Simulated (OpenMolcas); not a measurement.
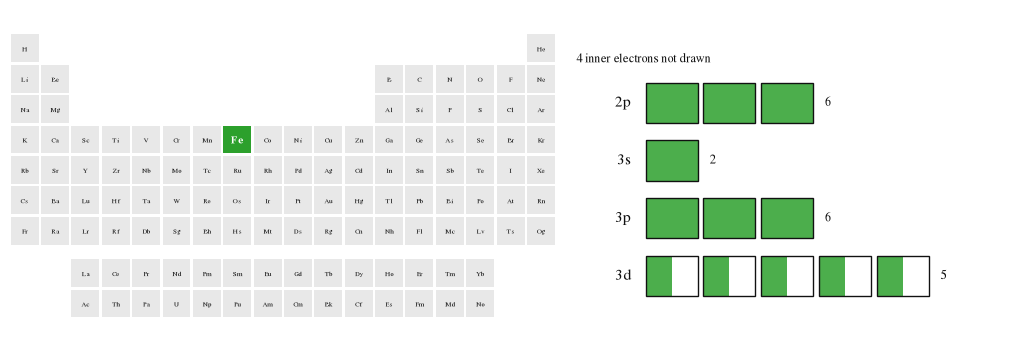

*Left, the place of iron in the periodic table; right, the outer shells of the leading configuration of the lowest level: a box for each of the 2l + 1 orbitals, shaded by the share of the shell that is filled, with the electron count at the right.*

Fe³⁺: multiconfigurational calculation (part 1 of 2)

Fe³⁺, among 6 point charges of −1.43 e at 1.89 Å, trigonal prism (D3h), axial distortion 1.02, whose field is part of the energies. Computed at this level: state-averaged CASSCF, active space 5 electrons in the shell 3d, basis ANO-RCC-VDZP, DKH2 scalar Hamiltonian, spin-orbit coupling by RASSI with atomic mean-field integrals (OpenMolcas).

Input:
```
&GATEWAY
Coord
1

Fe 0.0 0.0 0.0
Basis=ANO-RCC-VDZP
Group=NoSym
NoMove
AngMom=0.0 0.0 0.0
AMFI
XField
6 Angstrom 0
1.449561 0.000000 1.212795 -1.430000
-0.724781 1.255357 1.212795 -1.430000
-0.724781 -1.255357 1.212795 -1.430000
1.449561 0.000000 -1.212795 -1.430000
-0.724781 1.255357 -1.212795 -1.430000
-0.724781 -1.255357 -1.212795 -1.430000
&SEWARD
&RASSCF
FileOrb=start.orb
Symmetry=1
Spin=6
nActEl=5 0 0
Inactive=9
Ras2=5
CIRoot=1 1 1
SDav=1
CIMx=300
Iter=120 100
PrWF=0.3
OrbListing=Nothing
MaxOrb=0
>>> COPY $Project.JobIph JOB001
&RASSCF
FileOrb=start.orb
Symmetry=1
Spin=4
nActEl=5 0 0
Inactive=9
Ras2=5
CIRoot=24 24 1
SDav=24
CIMx=300
Iter=120 100
PrWF=0.3
OrbListing=Nothing
MaxOrb=0
>>> COPY $Project.JobIph JOB002
&RASSCF
FileOrb=start.orb
Symmetry=1
Spin=2
nActEl=5 0 0
Inactive=9
Ras2=5
CIRoot=75 75 1
SDav=75
CIMx=300
Iter=120 100
PrWF=0.3
OrbListing=Nothing
MaxOrb=0
>>> COPY $Project.JobIph JOB003
&RASSI
NrOfJobIphs=3 1 24 75
1
1 2 3 4 5 6 7 8 9 10 11 12 13 14 15 16 17 18 19 20 21 22 23 24
1 2 3 4 5 6 7 8 9 10 11 12 13 14 15 16 17 18 19 20 21 22 23 24 25 26 27
28 29 30 31 32 33 34 35 36 37 38 39 40 41 42 43 44 45 46 47 48 49 50 51
52 53 54 55 56 57 58 59 60 61 62 63 64 65 66 67 68 69 70 71 72 73 74 75
IphNames
JOB001
JOB002
JOB003
EJob
SpinOrbit
DIPRint=1.0
SOCoupling=1000.0
Subsets=2
Property=9
'ANGMOM' 1 'ANGMOM' 2 'ANGMOM' 3 'MLTPL  1' 1 'MLTPL  1' 2 'MLTPL  1' 3
'AMFI' 1 'AMFI' 2 'AMFI' 3
SOProperty=3
'ANGMOM' 1 'ANGMOM' 2 'ANGMOM' 3
```

The file start.orb holds starting orbitals from an earlier step. A driver script formed the levels outside the program, from RASSI's spin-orbit matrix and the active-space energies, averaged over the components of each term or state.

Hardware: 1 thread of Arm Neoverse V2, 240 GiB of memory available, shared host.

Launched with:
```bash
OMP_NUM_THREADS=1 MOLCAS_MEM=1689 MOLCAS_PROJECT=a pymolcas a.inp > a.log  # once for each step of the input, in one work folder
```

Log (extracts):
```
--- SEWARD ---
Basis set label: FE.ANO-RCC...5S4P2D1F.

      Electronic valence basis set:
      ------------------
      Associated Effective Charge  26.000000 au
      Associated Actual Charge     26.000000 au
      Nuclear Model: Point charge

      Shell  nPrim  nBasis  Cartesian Spherical Contaminant
         s      21       5        X
         p      15       4        X
         d      10       2                 X
         f       6       1                 X
                  Relativistic Douglas-Kroll-Hess integrals:
                    - DKH order of Hamiltonian: 2
                    - DKH order of Properties : 0
                  Atomic mean-field integrals
--- RASSCF ---
Wave function specifications:
      -----------------------------

      Number of closed shell electrons          18
      Number of electrons in active shells       5
      Max number of holes in RAS1 space          0
      Max nr of electrons in RAS3 space          0
      Number of inactive orbitals                9
      Number of active orbitals                  5
      Number of secondary orbitals              20
      Spin quantum number                      2.5
      State symmetry                             1
Orbital specifications:
      -----------------------

      Symmetry species                           1
                                                 a
      Frozen orbitals                            0
      Inactive orbitals                          9
      Active orbitals                            5
      RAS1 orbitals                              0
      RAS2 orbitals                              5
      RAS3 orbitals                              0
      Secondary orbitals                        20
      Deleted orbitals                           0
      Number of basis functions                 34
      Number of CSFs                             1
      Number of root(s) required                 1
      Iter CI   SX   CI       RASSCF       Energy    max ROT     max BLB   max BLB  Level Ln srch  Step   QN
          iter iter root      energy       change     param      element    value   shift minimum  type update
 Nr of preliminary CI iterations:   1
      Total energies have been shifted. Add                -1000.00 au
        1   1    8    1  -276.40773633    0.00E+00   1.90E-01*   9  22 1 -3.92E-01*  0.00   0.00    SX    NO
        2   1    8    1  -276.65029429   -2.43E-01* -5.70E-02    8  21 1  2.82E-01*  0.36   0.00    SX    NO
        3   1    8    1  -276.68271567   -3.24E-02* -2.79E-02    9  22 1 -7.63E-02*  0.20   0.00    SX    NO
        4   1    8    1  -276.68685884   -4.14E-03* -1.28E-02    8  21 1  4.29E-02*  0.27   0.00    SX    NO
        5   1    7    1  -276.68787387   -1.02E-03* -4.03E-03    9  22 1 -1.90E-02*  0.24   0.69    QN   YES
        6   1    6    1  -276.68814591   -2.72E-04*  6.83E-05    4  21 1  1.48E-04*  0.25   1.01    QN   YES
        7   1    5    1  -276.68814598   -7.00E-08* -2.88E-05    8  10 1 -5.65E-05   0.25   1.21    QN   YES
        8   1    4    1  -276.68814598   -5.41E-09  -9.14E-06    8  10 1 -1.08E-05   0.25   1.07    QN   YES
      Convergence after  8 iterations
        9   1    4    1  -276.68814598   -2.19E-10  -9.14E-06    8  18 1  1.51E-06   0.25   1.07    QN   YES
      Natural orbitals and occupation numbers for root  1
      sym 1:   1.000000   1.000000   1.000000   1.000000   1.000000
::    RASSCF root number  1 Total energy:  -1276.68814598
--- RASSCF ---
Wave function specifications:
      -----------------------------

      Number of closed shell electrons          18
      Number of electrons in active shells       5
      Max number of holes in RAS1 space          0
      Max nr of electrons in RAS3 space          0
      Number of inactive orbitals                9
      Number of active orbitals                  5
      Number of secondary orbitals              20
      Spin quantum number                      1.5
      State symmetry                             1
Orbital specifications:
      -----------------------

      Symmetry species                           1
                                                 a
      Frozen orbitals                            0
      Inactive orbitals                          9
      Active orbitals                            5
      RAS1 orbitals                              0
      RAS2 orbitals                              5
      RAS3 orbitals                              0
      Secondary orbitals                        20
      Deleted orbitals                           0
      Number of basis functions                 34
      Number of CSFs                            24
      Number of root(s) required                24
      Iter CI   SX   CI       RASSCF       Energy    max ROT     max BLB   max BLB  Level Ln srch  Step   QN
          iter iter root      energy       change     param      element    value   shift minimum  type update
 Nr of preliminary CI iterations:   1
      Total energies have been shifted. Add                -1000.00 au
        1   1    7    0  -276.47161500    0.00E+00   1.56E-02   13  26 1 -2.38E-02*  0.24   0.00    SX    NO
        2   1    7    0  -276.47295890   -1.34E-03* -4.07E-03    9  22 1 -2.21E-02*  0.22   0.00    SX    NO
        3   1    7    0  -276.47312821   -1.69E-04*  2.70E-03    7  21 1  6.55E-03*  0.23   0.00    SX    NO
        4   1    7    0  -276.47316397   -3.58E-05* -1.18E-03    9  22 1 -4.04E-03*  0.22   0.00    SX    NO
        5   1    6    0  -276.47317223   -8.26E-06* -4.08E-04    7  21 1  1.82E-03*  0.22   0.67    QN   YES
        6   1    4    0  -276.47317485   -2.62E-06*  6.35E-06    9  22 1 -1.75E-05   0.22   1.00    QN   YES
        7   1    3    0  -276.47317485   -5.38E-10  -1.35E-06    9  22 1 -4.92E-06   0.22   1.24    QN   YES
      Convergence after  7 iterations
        8   1    3    0  -276.47317485   -2.68E-11  -1.35E-06    7  10 1  1.37E-07   0.22   1.24    QN   YES
      Natural orbitals and occupation numbers for root  1
      sym 1:   1.090278   0.909722   1.511744   0.495337   0.992919
      Natural orbitals and occupation numbers for root  2
      sym 1:   1.511742   0.495339   1.090280   0.909720   0.992919
      Natural orbitals and occupation numbers for root  3
      sym 1:   1.149976   0.850024   1.000000   0.850026   1.149974
::    RASSCF root number  1 Total energy:  -1276.52130359
::    RASSCF root number  2 Total energy:  -1276.52130359
::    RASSCF root number  3 Total energy:  -1276.52093645
::    RASSCF root number  4 Total energy:  -1276.52090427
::    RASSCF root number  5 Total energy:  -1276.51945932
::    RASSCF root number  6 Total energy:  -1276.51945932
::    RASSCF root number  7 Total energy:  -1276.51846408
::    RASSCF root number  8 Total energy:  -1276.51846408
::    RASSCF root number  9 Total energy:  -1276.51809119
::    RASSCF root number 10 Total energy:  -1276.49322817
::    RASSCF root number 11 Total energy:  -1276.49322815
::    RASSCF root number 12 Total energy:  -1276.49301810
::    RASSCF root number 13 Total energy:  -1276.47866023
::    RASSCF root number 14 Total energy:  -1276.47728705
::    RASSCF root number 15 Total energy:  -1276.47728705
::    RASSCF root number 16 Total energy:  -1276.47529322
::    RASSCF root number 17 Total energy:  -1276.47529320
::    RASSCF root number 18 Total energy:  -1276.40461555
::    RASSCF root number 19 Total energy:  -1276.40461555
::    RASSCF root number 20 Total energy:  -1276.40214963
::    RASSCF root number 21 Total energy:  -1276.40093756
::    RASSCF root number 22 Total energy:  -1276.40093641
::    RASSCF root number 23 Total energy:  -1276.40063027
::    RASSCF root number 24 Total energy:  -1276.40063027
--- RASSCF ---
Wave function specifications:
      -----------------------------

      Number of closed shell electrons          18
      Number of electrons in active shells       5
      Max number of holes in RAS1 space          0
      Max nr of electrons in RAS3 space          0
      Number of inactive orbitals                9
      Number of active orbitals                  5
      Number of secondary orbitals              20
      Spin quantum number                      0.5
      State symmetry                             1
Orbital specifications:
      -----------------------

      Symmetry species                           1
                                                 a
      Frozen orbitals                            0
      Inactive orbitals                          9
      Active orbitals                            5
      RAS1 orbitals                              0
      RAS2 orbitals                              5
      RAS3 orbitals                              0
      Secondary orbitals                        20
      Deleted orbitals                           0
      Number of basis functions                 34
      Number of CSFs                            75
      Number of root(s) required                75
      Iter CI   SX   CI       RASSCF       Energy    max ROT     max BLB   max BLB  Level Ln srch  Step   QN
          iter iter root      energy       change     param      element    value   shift minimum  type update
 Nr of preliminary CI iterations:   1
      Total energies have been shifted. Add                -1000.00 au
        1   1    7    0  -276.34513267    0.00E+00  -9.27E-03   13  26 1 -1.41E-02*  0.22   0.00    SX    NO
        2   1    7    0  -276.34561672   -4.84E-04* -2.64E-03    9  22 1 -1.37E-02*  0.21   0.00    SX    NO
        3   1    7    0  -276.34568157   -6.49E-05* -1.73E-03    7  21 1  4.27E-03*  0.21   0.00    SX    NO
        4   1    7    0  -276.34569605   -1.45E-05* -7.88E-04    9  22 1 -2.64E-03*  0.21   0.00    SX    NO
        5   1    6    0  -276.34569959   -3.55E-06* -2.74E-04    7  21 1  1.23E-03*  0.21   0.67    QN   YES
        6   1    4    0  -276.34570079   -1.20E-06*  2.83E-06    9  22 1 -1.11E-05   0.21   1.00    QN   YES
        7   1    3    0  -276.34570079   -1.82E-10   8.69E-07    9  22 1 -2.94E-06   0.21   1.26    QN   YES
      Convergence after  7 iterations
        8   1    3    0  -276.34570079   -9.32E-12   8.69E-07    8  20 1  9.11E-08   0.21   1.26    QN   YES
      Natural orbitals and occupation numbers for root  1
      sym 1:   1.396871   0.638875   0.989144   0.639240   1.335870
      Natural orbitals and occupation numbers for root  2
      sym 1:   1.396870   0.639240   1.335871   0.638875   0.989144
      Natural orbitals and occupation numbers for root  3
      sym 1:   1.225030   0.774958   1.112528   0.774957   1.112528
::    RASSCF root number  1 Total energy:  -1276.45053736
::    RASSCF root number  2 Total energy:  -1276.45053736
::    RASSCF root number  3 Total energy:  -1276.44965612
::    RASSCF root number  4 Total energy:  -1276.44961071
::    RASSCF root number  5 Total energy:  -1276.44840145
::    RASSCF root number  6 Total energy:  -1276.44840145
::    RASSCF root number  7 Total energy:  -1276.44775548
::    RASSCF root number  8 Total energy:  -1276.44775548
::    RASSCF root number  9 Total energy:  -1276.44720458
::    RASSCF root number 10 Total energy:  -1276.44717319
::    RASSCF root number 11 Total energy:  -1276.44717319
::    RASSCF root number 12 Total energy:  -1276.44620711
::    RASSCF root number 13 Total energy:  -1276.44620711
::    RASSCF root number 14 Total energy:  -1276.42124208
::    RASSCF root number 15 Total energy:  -1276.42124208
::    RASSCF root number 16 Total energy:  -1276.41868506
::    RASSCF root number 17 Total energy:  -1276.41868505
::    RASSCF root number 18 Total energy:  -1276.41338043
::    RASSCF root number 19 Total energy:  -1276.41259917
::    RASSCF root number 20 Total energy:  -1276.41253230
::    RASSCF root number 21 Total energy:  -1276.40947482
::    RASSCF root number 22 Total energy:  -1276.40796308
::    RASSCF root number 23 Total energy:  -1276.40796308
::    RASSCF root number 24 Total energy:  -1276.40374354
::    RASSCF root number 25 Total energy:  -1276.40374354
::    RASSCF root number 26 Total energy:  -1276.39544458
::    RASSCF root number 27 Total energy:  -1276.39544458
::    RASSCF root number 28 Total energy:  -1276.39525668
::    RASSCF root number 29 Total energy:  -1276.39522503
::    RASSCF root number 30 Total energy:  -1276.39380233
```

(Continued in part 2.) Outcome of the run: converged.

The OpenMolcas run behind this took 23 s (wall time) on one thread of Arm Neoverse V2. The machine was shared, so the time is rough.
